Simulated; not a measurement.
# SiO₂: anisotropic transport of holes

SiO₂ in the trigonal space group P3₁21, a = 4.950 Å and c = 5.442 Å. The plot compares the c axis with directions perpendicular to it, at 300 K. The bands were computed in the unnamed code with r²SCAN on 12 × 12 × 8 k-points. The curves assume rigid bands and one relaxation time τ for all carriers. The cell was relaxed with PBEsol.

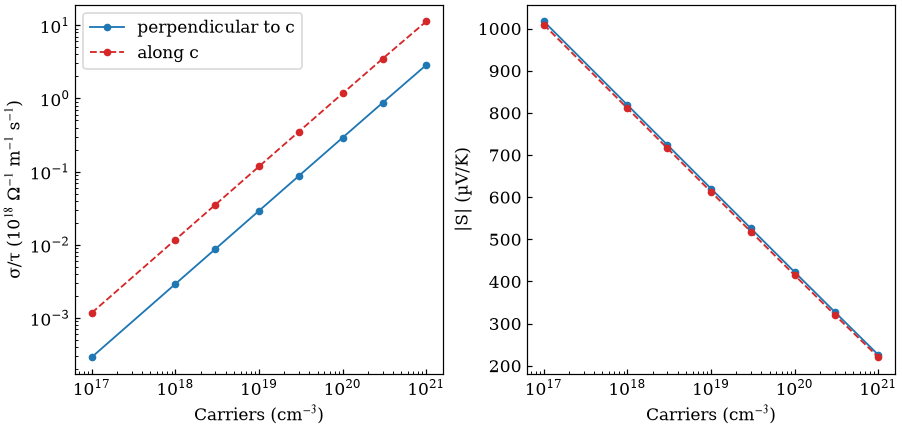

At 10²⁰ holes per cm³ σ/τ is 4.0 times as large along c as perpendicular to it, while |S| differs by 8 µV/K (422 perpendicular to c, 415 along it). That is typical of a band with unequal masses: the masses set the conductivity in each direction, while the Seebeck coefficient depends mainly on where the Fermi level lies. The ratio is that of σ/τ; a relaxation time that depends on direction would change it. A crystal with so wide a gap can hardly be doped like this; the curves show what its bands alone would give.

Wall times in the study that this comes from, which may hold more runs than are used here (unnamed code, r2SCAN, SiO2, 9 atoms, k-mesh 6×6×4, cutoff 600 eV), all on 4 threads of Arm Neoverse V2, shared host:

| run | dense mesh | runs | wall time |
| --- | --- | --- | --- |
| SCF | – | 1 | 6 s |
| SCF, dense-mesh levels and bands, from a saved state | 12×12×8 | 1 | 35 s |
| SCF and states at listed k-points, from a saved state | – | 3 | 7.9 to 35 s each |

Each time is that of one step. Some steps read the files of earlier runs, which need not all be listed here.
